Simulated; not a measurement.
# Bands by layer and vacuum level of monolayer Bi2Te3, part 2 of 3

How far below the vacuum do the levels of monolayer Bi2Te3 lie, and where along the normal do they sit?

DFT, PBEsol, plane-wave PAW, default files, scalar-relativistic (the session's first sound run).

So far, gap on the k-mesh (eV): step 2 (the crystal that the slab is cut from) 0.237.

### Step 3. Relaxing the atoms

System of this step: Bi2Te3. The cell holds 5 atoms: 3 Te and 2 Bi. Its edges and angles: a = 4.386 Å, b = 4.386 Å, c = 22.553 Å, α = 90.0°, β = 90.0°, γ = 120.0°. It derives from Bi2Te3. How the cell was made: sheets cut from a layered crystal; 1 sheet. Regions: L1, 1 atom (1 Te); L2, 1 atom (1 Bi); L3, 1 atom (1 Te); rest, 2 atoms (1 Bi and 1 Te). Vacuum lies along c.

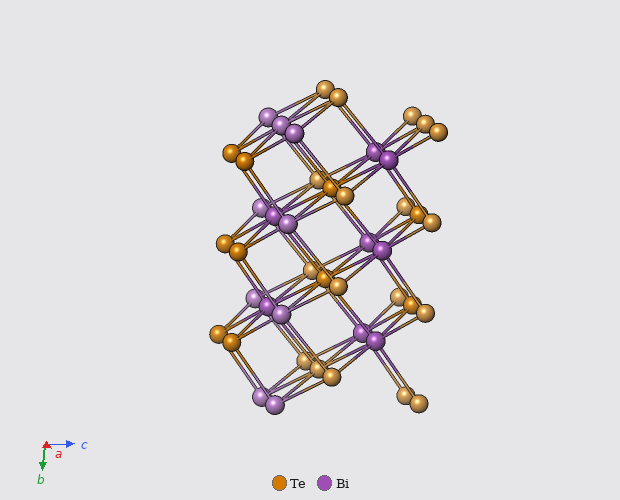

The cell of this step (tellurium orange, bismuth purple). 1×2×1 cells are drawn. Some periodic images of atoms are drawn too.

Levels and vacuum steps follow bond lengths, so the atoms are relaxed first. A dispersion term is on.

input.yaml reads:

```yaml
crystal:
  lattice:
    - [4.386, 0.0, 0.0]
    - [-2.193, 3.798387421, 0.0]
    - [0.0, 0.0, 22.5530903334]
  atoms:
    - { symbol: Te, position: [0.333333333, 0.666666667, 0.667451339] }
    - { symbol: Bi, position: [0.0, 0.0, 0.590148769] }
    - { symbol: Te, position: [0.666666667, 0.333333333, 0.5] }
    - { symbol: Bi, position: [0.333333333, 0.666666667, 0.409851231] }
    - { symbol: Te, position: [0.0, 0.0, 0.332548661] }
kpoints:
  mp_grid: { grid: [6, 6, 1] }
scf:
  occupations: { method: fermi_dirac, width: 0.02 }
  n_extra_bands: 8
hamiltonian:
  xc: pbesol
  pseudopotentials: { kind: paw }
  dispersion: d3bj
output:
  forces: true
  write_potential: true
  volumetric_format: []
relax:
  f_tol: 0.03
  max_steps: 45
```

Launch:

```sh
> dft run input.yaml --threads 4 --pin off --max-ram 10240MiB --backend cpu --events-out ev --progress --plain --runs-dir out
```

Numbers of over 12 decimals in the logs are rounded to 6 here.

The program printed:

```text
[...]
Crystal: 5 atoms, lattice volume = 375.728 Å³
Basis set: ecut = 420 eV, 7437 PW (Γ), exchange–correlation on 60×60×320 points (8 copies of the dense FFT grid, shifted against one another)
Bands: 47, of which v1, the nominal top of the filled ones, is band 39 counted from 1 (38 counted from 0)
Symmetry: 12 space group operations
[...]
k-points: 7 of 36
[...]
SCF iter   1: F=—  HF=-45191.105796 eV  |F-HF|=—  |Δ(HF+E_count)|=         —  Δρ=1.59e-3  dr2=3.64e-2  ethr=1.77e-3  ⟨swp⟩=11.6  Hψ=1587  notcnv=0  defer=2
[...]
SCF iter   6: F=-45191.101983 eV  HF=-45191.101983 eV  |F-HF|=3.06e-7  |Δ(HF+E_count)|=   1.02e-5  Δρ=1.07e-5  dr2=6.54e-7  ethr=1.73e-8  ⟨swp⟩=12.4  Hψ=2924  notcnv=0
SCF 1 converged in 6 iterations: F = -45191.101983 eV  dr2 = 6.54e-7
  Residual-converged pass: ⟨swp⟩=1.0  Hψ=357  notcnv=0  max |occ|·‖R‖ = 7.0e-9 eV (tolerance 1.0e-8 eV)  dr2=6.54e-7  dr2_onsite=9.84e-8  max |Δocc| = 3.2e-20
[...]
relax step   1: F+E_penalty+E_count = -45191.10198294 eV  Δ(F+E_penalty+E_count) = +0.000e0 eV  max|allowed force component| = 3.523e-1 eV/Å  Δτ_max = 0.0000 Å  (6 SCF iters, dr2 threshold 2.25e-5 eV, accepted)
[...]
iter 1 solved again at ethr=3.12e-5 eV; its pass at ethr=3.10e-3 eV (dr2=2.43e-2 eV) is discarded
[...]
SCF iter   6: F=-45191.120273 eV  HF=-45191.120272 eV  |F-HF|=5.58e-7  |Δ(HF+E_count)|=   4.08e-6  Δρ=9.14e-6  dr2=5.84e-7  ethr=9.94e-9  ⟨swp⟩=12.3  Hψ=2793  notcnv=0
SCF 2 converged in 6 iterations: F = -45191.120273 eV  dr2 = 5.84e-7
relax step   2: F+E_penalty+E_count = -45191.12027281 eV  Δ(F+E_penalty+E_count) = -1.829e-2 eV  max|allowed force component| = 2.881e-1 eV/Å  Δτ_max = 0.1942 Å  (6 SCF iters, dr2 threshold 7.76e-6 eV, accepted)
SCF iter   1: F=—  HF=-45191.138868 eV  |F-HF|=—  |Δ(HF+E_count)|=         —  Δρ=1.38e-3  dr2=4.46e-3  ethr=5.66e-5  ⟨swp⟩=5.9  Hψ=956  notcnv=0  defer=13
[...]
SCF iter   6: F=-45191.138304 eV  HF=-45191.138304 eV  |F-HF|=1.14e-7  |Δ(HF+E_count)|=   4.91e-7  Δρ=6.31e-6  dr2=2.78e-7  ethr=6.65e-9  ⟨swp⟩=12.0  Hψ=2556  notcnv=0
SCF 3 converged in 6 iterations: F = -45191.138304 eV  dr2 = 2.78e-7
relax step   3: F+E_penalty+E_count = -45191.13830449 eV  Δ(F+E_penalty+E_count) = -1.803e-2 eV  max|allowed force component| = 1.418e-2 eV/Å  Δτ_max = 0.0830 Å  (6 SCF iters, dr2 threshold 5.19e-6 eV, accepted)
[...]
SCF iter   4: F=-45191.138305 eV  HF=-45191.138305 eV  |F-HF|=2.63e-9  |Δ(HF+E_count)|=   2.78e-8  Δρ=5.71e-7  dr2=3.26e-9  ethr=1.28e-10  ⟨swp⟩=8.0  Hψ=2128  notcnv=0
SCF 4 converged in 4 iterations: F = -45191.138305 eV  dr2 = 3.26e-9
relax step   4: F+E_penalty+E_count = -45191.13830460 eV  Δ(F+E_penalty+E_count) = -1.053e-7 eV  max|allowed force component| = 1.408e-2 eV/Å  Δτ_max = 0.0000 Å  (4 SCF iters, accepted)
NSCF: frozen V_eff on 7 k-points
the band table was solved once a step of the walk had ended and its energy, with any forces and stress, was formed, with the checks that follow a solve (1636 applications of the Hamiltonian). They found nothing against the state; the energy, forces and stress were not computed again (output.eigenvalues in the input reference)
WARN: The output density's exchange-correlation potential varies sharply where the density is thin. Do not read a vacuum level from v_tot or v_xc, or from such a field of the output density. On a cell that repeats whose density bears no net charge and no dipole along the vacuum's axis use v_es (v_loc + v_h of the components); under efield.dipole_correction with no amplitude use v_es + v_field, which holds any externa [...]
SCF converged after 4 iterations
Free energy (F): -45191.138305 eV
[...]
Internal energy: -45191.138305 eV  (E = F + TS)
E sigma→0 (E₀):  -45191.138305 eV
Fermi energy:    1.259089 eV
[...]
--- Forces (eV/Å), atoms counted from 1 ---
  atom   1  Te    -0.00000000     0.00000000    -0.01408074
  atom   2  Bi    -0.00000000    -0.00000000    -0.00080800
  atom   3  Te    -0.00000000    -0.00000000     0.00000000
  atom   4  Bi     0.00000000     0.00000000     0.00080800
  atom   5  Te     0.00000000    -0.00000000     0.01408074
  max |Σ_I F_I| component: 9.25e-18 eV/Å
--- Band table (eV; the first three rows and the last of 7) ---
  k-point 0: bands = [... 35 lower, 0.0784, 0.3189, 0.4383, 0.4383, 1.6746, 2.3562, 2.3562, 3.1156, ... 4 higher]
  k-point 1: bands = [... 35 lower, -0.3412, 0.4047, 0.5209, 0.8078, 2.2232, 2.7390, 2.8858, 3.5117, ... 4 higher]
  k-point 2: bands = [... 35 lower, -0.7494, -0.0270, 0.3798, 0.4240, 2.4058, 3.1010, 3.3512, 4.1142, ... 4 higher]
  k-point 6: bands = [... 35 lower, -1.4133, -0.2518, 0.4895, 0.4895, 2.9428, 3.5206, 3.5206, 4.9039, ... 4 higher]
--- Relaxed structure (4 steps of the walk, 4 accepted, 0 SCFs on fresh bases) ---
  F+E_penalty+E_count = -45191.13830460 eV   max|allowed force component| = 1.408e-2 eV/Å
  atoms:
    - { symbol: Te, position: [0.333333, 0.666667, 0.662520] }
    - { symbol: Bi, position: [-4.2558549260926384e-17, -1.7023419709540433e-17, 0.587552] }
    - { symbol: Te, position: [0.666667, 0.333333, 0.5] }
    - { symbol: Bi, position: [0.333333, 0.666667, 0.412448] }
    - { symbol: Te, position: [-4.2558549260926384e-17, -1.7023419709540433e-17, 0.337480] }
```

Run time: 7.1 s. Hardware: 4 threads of Arm Neoverse V1, shared host; peak memory 0.81 GiB; 27 s of CPU time.

Relaxation path:

```
step  energy less that of the first step (eV)  largest force component (eV/Å)
   1                                   0.0000                          0.3523
   2                                  -0.0183                          0.2881
   3                                  -0.0363                          0.0142
   4                                  -0.0363                          0.0141
```

The run keeps the 12 symmetry operations that it works with, so distortions that break them were not tested.

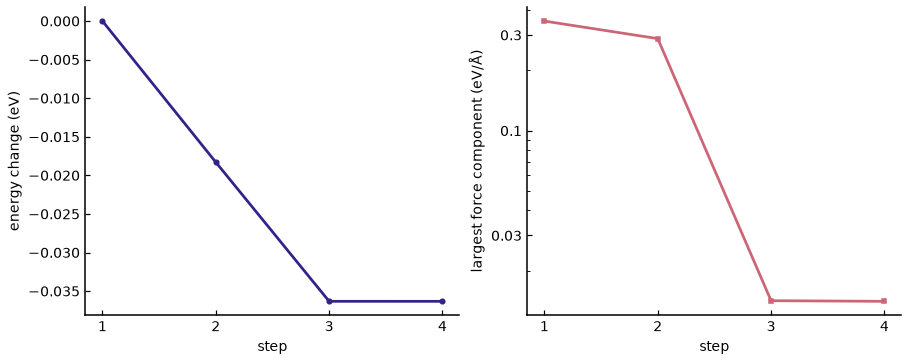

Energy and largest force along the relaxation.

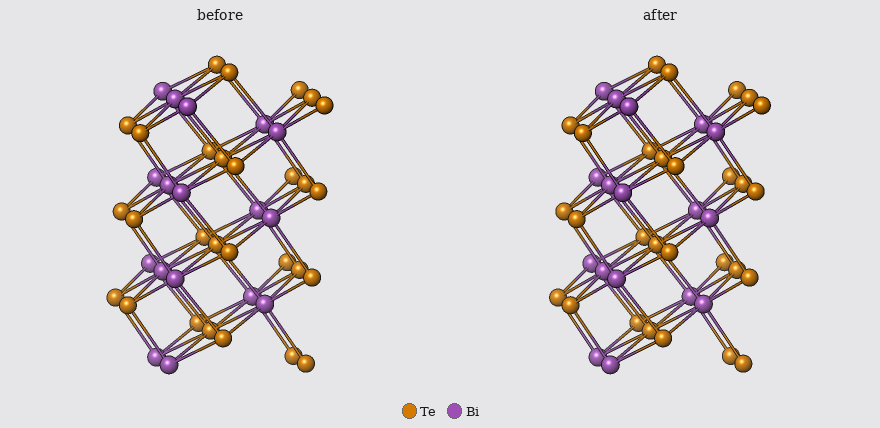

Before and after, at one scale.

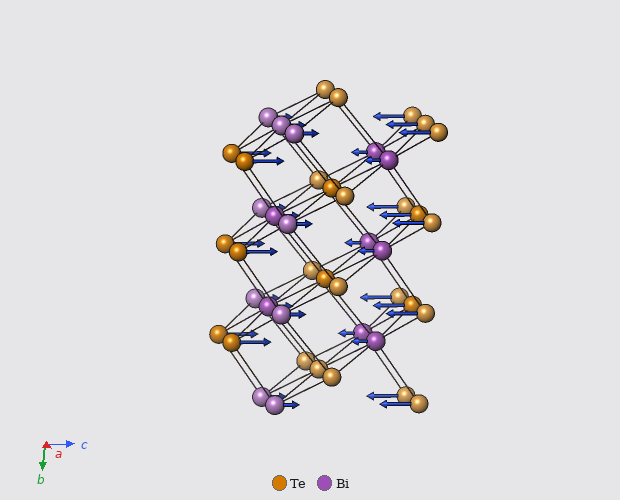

Displacements in the relaxation, exaggerated; the longest in the cell stands for 0.11 Å. 1×2×1 cells are drawn. Some periodic images of atoms are drawn too.

The atoms that moved most (Å):

```
atom     dx     dy      dz  length
 Te1  0.000  0.000  -0.111   0.111
 Te5  0.000  0.000   0.111   0.111
 Bi4  0.000  0.000   0.059   0.059
 Bi2  0.000  0.000  -0.059   0.059
```

Final coordinates:

```xyz
5
Lattice="4.3860 0.0000 0.0000 -2.1930 3.7984 0.0000 0.0000 0.0000 22.5531" Properties=species:S:1:pos:R:3
Te    0.0000    2.5323   14.9419
Bi    0.0000    0.0000   13.2511
Te    2.1930    1.2661   11.2765
Bi    0.0000    2.5323    9.3020
Te    0.0000    0.0000    7.6112
```

This step gave:

```yaml
free_energy: -45191.1383 eV
fermi_energy: 1.259 eV
gap_on_the_k_mesh: 0.8668 eV
ionisation_potential_upper_face: 5.512 eV
upper_vacuum_level_less_the_lowest_empty_level_kohn_sham_affinity: 4.645 eV
ionisation_potential_lower_face: 5.512 eV
```

The relaxation ends 7.3 meV an atom lower, with a largest force component of 0.014 eV/Å.

### Step 4. Bands by layer

The main run: bands along the zone's path, the projected DOS and the planar potential.

input.yaml reads:

```yaml
crystal:
  lattice:
    - [4.386, 0.0, 0.0]
    - [-2.193, 3.798387421, 0.0]
    - [0.0, 0.0, 22.5530903334]
  atoms:
    - { symbol: Te, position: [0.3333333333, 0.6666666667, 0.6625196658] }
    - { symbol: Bi, position: [0.0, 0.0, 0.5875517698] }
    - { symbol: Te, position: [0.6666666667, 0.3333333333, 0.5] }
    - { symbol: Bi, position: [0.3333333333, 0.6666666667, 0.4124482302] }
    - { symbol: Te, position: [0.0, 0.0, 0.3374803342] }
kpoints:
  mp_grid: { grid: [6, 6, 1] }
scf:
  occupations: { method: fermi_dirac, width: 0.02 }
  n_extra_bands: 11
hamiltonian:
  xc: pbesol
  pseudopotentials: { kind: paw }
output:
  forces: true
  write_potential: true
  volumetric_format: []
  efg: { contact_densities: true }
  dos:
    projected: true
    de: 0.05
    e_range: [-30, 12]
    method: { smearing: { sigma: 0.12, scheme: gaussian } }
  eigenstates:
    kpoints:
      - [0.33333333, 0.33333333, 0.0]
      - [0.31666667, 0.31666667, 0.0]
      - [0.3, 0.3, 0.0]
      - [0.28333333, 0.28333333, 0.0]
      - [0.26666667, 0.26666667, 0.0]
      - [0.25, 0.25, 0.0]
      # [... 40 more points ...]
      - [0.36666667, 0.26666667, 0.0]
      - [0.35, 0.3, 0.0]
    e_range: [-8.0, 6.0]
    unfold:
      supercell_matrix: [[1, 0, 0], [0, 1, 0], [0, 0, 1]]
      layers:
        axis: 3
        edges: [0.160121, 0.440575, 0.440675, 0.559325, 0.559425, 0.839879]
```

The program printed:

```text
[...]
Crystal: 5 atoms, lattice volume = 375.728 Å³
Basis set: ecut = 420 eV, 7437 PW (Γ), exchange–correlation on 60×60×320 points (8 copies of the dense FFT grid, shifted against one another)
Bands: 50, of which v1, the nominal top of the filled ones, is band 39 counted from 1 (38 counted from 0)
Symmetry: 12 space group operations
[...]
k-points: 7 of 36
[...]
SCF iter   1: F=—  HF=-45189.471502 eV  |F-HF|=—  |Δ(HF+E_count)|=         —  Δρ=1.62e-3  dr2=3.99e-2  ethr=1.77e-3  ⟨swp⟩=11.0  Hψ=1709  notcnv=0  defer=3
[...]
SCF iter   7: F=-45189.467565 eV  HF=-45189.467565 eV  |F-HF|=5.77e-8  |Δ(HF+E_count)|=   4.13e-7  Δρ=3.00e-6  dr2=3.76e-8  ethr=1.28e-10  ⟨swp⟩=21.1  Hψ=3367  notcnv=0
SCF 1 converged in 7 iterations: F = -45189.467565 eV  dr2 = 3.76e-8
[...]
SCF converged after 7 iterations
Free energy (F): -45189.467565 eV
[...]
Internal energy: -45189.467565 eV  (E = F + TS)
E sigma→0 (E₀):  -45189.467565 eV
Fermi energy:    1.259032 eV
[...]
--- Forces (eV/Å), atoms counted from 1 ---
  atom   1  Te    -0.00000000     0.00000000     0.08027578
  atom   2  Bi    -0.00000000    -0.00000000     0.07074252
  atom   3  Te     0.00000000     0.00000000     0.00000000
  atom   4  Bi     0.00000000     0.00000000    -0.07074252
  atom   5  Te     0.00000000    -0.00000000    -0.08027578
  max |Σ_I F_I| component: 1.39e-17 eV/Å
[...]
atom   1  Te V_zz =    -6.976946   η = 0.0000   by run symmetry: allowed
            electrostatic potential = -8639.663183 V   contact ρ = 1466669.917339 e/Å³
  atom   2  Bi V_zz =    +0.883844   η = 0.0000   by run symmetry: allowed
            electrostatic potential = -17819.678959 V   contact ρ = 17884152.324500 e/Å³
  atom   3  Te V_zz =    +8.147896   η = 0.0000   by run symmetry: allowed
            electrostatic potential = -8639.701730 V   contact ρ = 1466659.609327 e/Å³
  atom   4  Bi V_zz =    +0.883844   η = 0.0000   by run symmetry: allowed
            electrostatic potential = -17819.678959 V   contact ρ = 17884152.324500 e/Å³
  atom   5  Te V_zz =    -6.976946   η = 0.0000   by run symmetry: allowed
            electrostatic potential = -8639.663183 V   contact ρ = 1466669.917339 e/Å³
--- Band table (eV; the first three rows and the last of 7) ---
  k-point 0: bands = [... 35 lower, 0.0783, 0.3189, 0.4382, 0.4382, 1.6745, 2.3561, 2.3561, 3.1155, ... 7 higher]
  k-point 1: bands = [... 35 lower, -0.3412, 0.4047, 0.5209, 0.8077, 2.2232, 2.7390, 2.8857, 3.5116, ... 7 higher]
  k-point 2: bands = [... 35 lower, -0.7494, -0.0271, 0.3798, 0.4240, 2.4057, 3.1009, 3.3511, 4.1142, ... 7 higher]
  k-point 6: bands = [... 35 lower, -1.4134, -0.2518, 0.4895, 0.4895, 2.9427, 3.5205, 3.5205, 4.9038, ... 7 higher]
```

It took 15 s on 4 threads; peak memory 1 GiB; 56 s of CPU time.

Numbers from this step:

| Item | Value |
| --- | --- |
| free energy | -45189.4676 eV |
| share of occupied states in no projected shell | 0.0038 of the occupied states in the window |
| ionisation potential, upper face | 5.470 eV |
| upper vacuum level less the lowest empty level (Kohn–Sham affinity) | 4.646 eV |
| ionisation potential, lower face | 5.470 eV |
| gap on the path | 0.8247 eV |

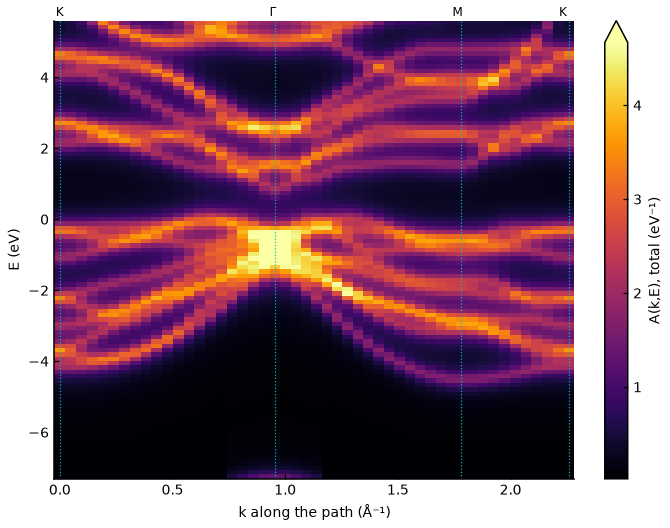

A(k,E), total over k along the path and E. Zero: valence-band maximum.

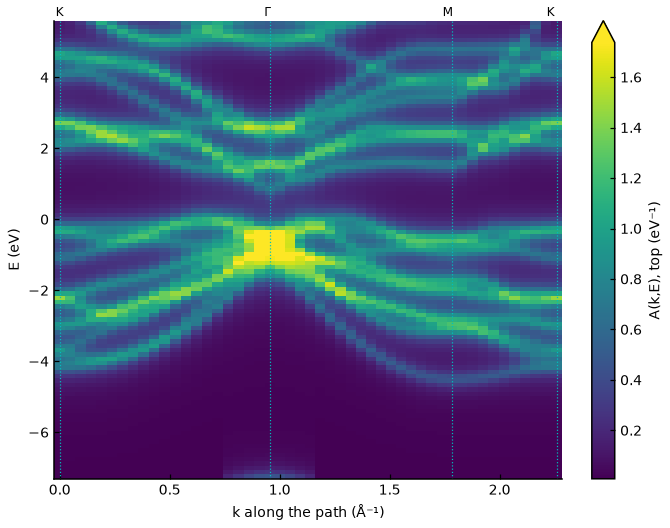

A(k,E), top over k along the path and E. Zero: valence-band maximum.

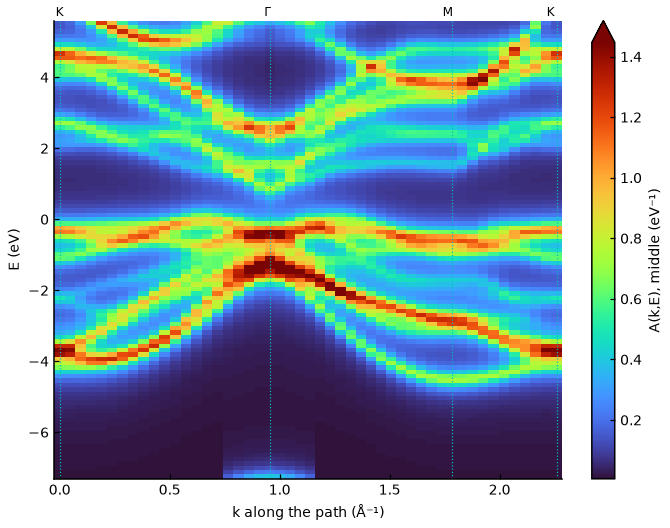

A(k,E), middle over k along the path and E. Zero: valence-band maximum.

Peaks of A(k,E) at the labelled points: for each region the eleven nearest the zero at most, each over 6 % of that point's highest, and the highest may be left out; weight and spread sum the levels within three half widths or 0.3 eV, so near peaks share levels. Peaks of the spectral function, the first 40 of 75 rows:

```
point  weight on  E (eV)  A (1/eV)  weight near the peak  rms spread of levels (eV)
    K      total   -4.09     2.268                     3                      0.209
    K      total   -3.69     3.661                     3                      0.209
    K      total   -2.99     2.129                     1                          0
    K      total   -2.23     3.453                     2                          0
    K      total   -1.05     1.964                     1                          0
    K      total   -0.33      3.38                     2                          0
    K      total    2.15     2.025                     3                      0.272
    K      total    2.71      3.46                     3                      0.272
    K      total    4.11      2.11                     3                      0.254
    K      total    4.63      3.48                     3                      0.254
    K        top   -4.11      0.76                 0.833                       0.22
    K        top   -3.69     0.932                 0.833                       0.22
    K        top   -2.99     0.931                 0.474                          0
    K        top   -2.23     1.477                 0.866                          0
    K        top   -1.05     0.654                 0.327                          0
    K        top   -0.33     1.115                 0.656                          0
    K        top    2.15     0.857                 1.227                      0.276
    K        top    2.71     1.373                 1.227                      0.276
    K        top    4.11     0.745                 0.972                      0.261
    K        top    4.63     1.077                 0.972                      0.261
    K     middle   -3.69     1.794                 1.333                      0.177
    K     middle   -2.23     0.497                 0.267                          0
    K     middle   -1.05     0.655                 0.346                          0
    K     middle   -0.33     1.149                 0.687                          0
    K     middle    2.15     0.309                 0.544                      0.247
    K     middle    2.71     0.713                 0.544                      0.247
    K     middle    4.13     0.619                 1.054                      0.236
    K     middle    4.63     1.323                 1.054                      0.236
    Γ      total   -1.21     5.052                     6                      0.277
    Γ      total   -0.87     5.875                     8                      0.329
    Γ      total   -0.43     5.689                     6                      0.229
    Γ      total    0.87     2.149                     1                          0
    Γ      total    1.55     3.643                     2                          0
    Γ      total    2.59     3.883                     3                      0.145
    Γ      total    5.07     2.951                     2                      0.086
    Γ        top   -0.87      2.44                 2.944                        0.3
    Γ        top   -0.47     2.084                 2.413                      0.225
    Γ        top    0.87     0.708                 0.312                          0
    Γ        top    1.55      1.45                 0.814                          0
    Γ        top    2.61     1.437                 1.058                      0.138
```

The DOS has structure finer than the step of the table below, so its rows give means over 2 eV, whole bins alone (the curve runs from -24.4 to 5.98 eV). Peaks (eV: height): total -22.5: 87.7; Te 5p -1.8: 5.07, -0.8: 4.67, -0.3: 8.02, 2.4: 3.44; Te 5s -10.1: 5.68, -9.6: 2.05, -9.2: 1.92, -8.6: 1.58; Bi 6p -2.9: 2.30, -1.8: 3.02, 2.0: 2.85, 2.4: 4.14; Bi 6s -11.9: 1.37, -11.2: 1.79, -10.9: 2.22, -9.2: 1.18.

Table of DOS by E, zero at the valence-band maximum; means over each step; values in states/eV/cell:

```
E (eV)   total    Te 5p    Te 5s   Bi 6p    Bi 6s    Bi 5d
   -22   10.00  0.00775  0.00339  3.9e-4   1.5e-5     9.99
   -20       0        0        0       0        0        0
   -18       0        0        0       0        0        0
   -16       0        0        0       0        0        0
   -14  5.1e-4   1.6e-5   2.3e-4       0   2.6e-4        0
   -12    1.49    0.104    0.545  0.0853    0.750   4.8e-4
   -10    2.66   0.0888     1.66   0.223    0.684  0.00291
    -8   0.857   0.0425    0.441  0.0402    0.332   2.7e-4
    -6       0        0        0       0   3.4e-6        0
    -4    1.84    0.993   0.0405   0.786  0.00994   7.8e-4
    -2    4.18     2.54    0.123    1.43   0.0418  0.00247
     0    3.01     2.70   0.0148   0.105    0.148  0.00376
     2    3.34     1.26    0.123    1.78   0.0231   8.5e-4
     4    3.51     1.09   0.0389    1.30  0.00460   1.4e-4
```

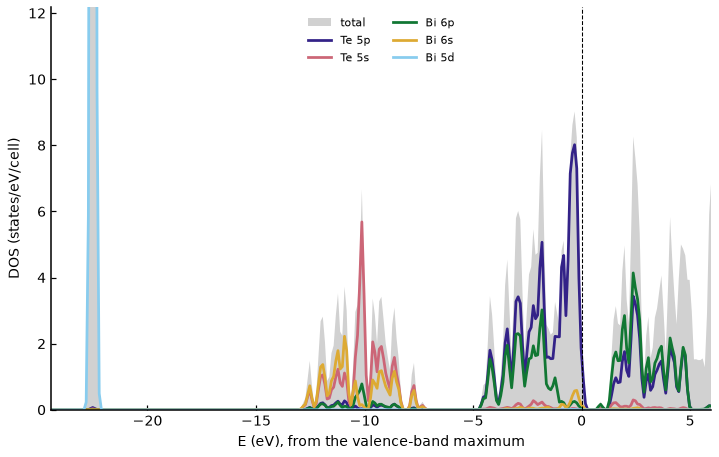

DOS, plotted against E. The peaks of deep states run off the scale.

[end of part 2 of 3]

[Logs are printed without paths, hosts, clocks, repeated set-up lines and the standing remarks that a program may print on its own settings, such as how far it seeks lower states.]

[Hosts, paths, dates, database ids (printed as entryN), source tags and the programs' standing remarks are cut or masked in the printed files.]

[Maps of the electrostatic potential energy from the program leave out the sawtooth potential of an applied field or a dipole correction, so their vacuum need not be flat; work functions include it.]
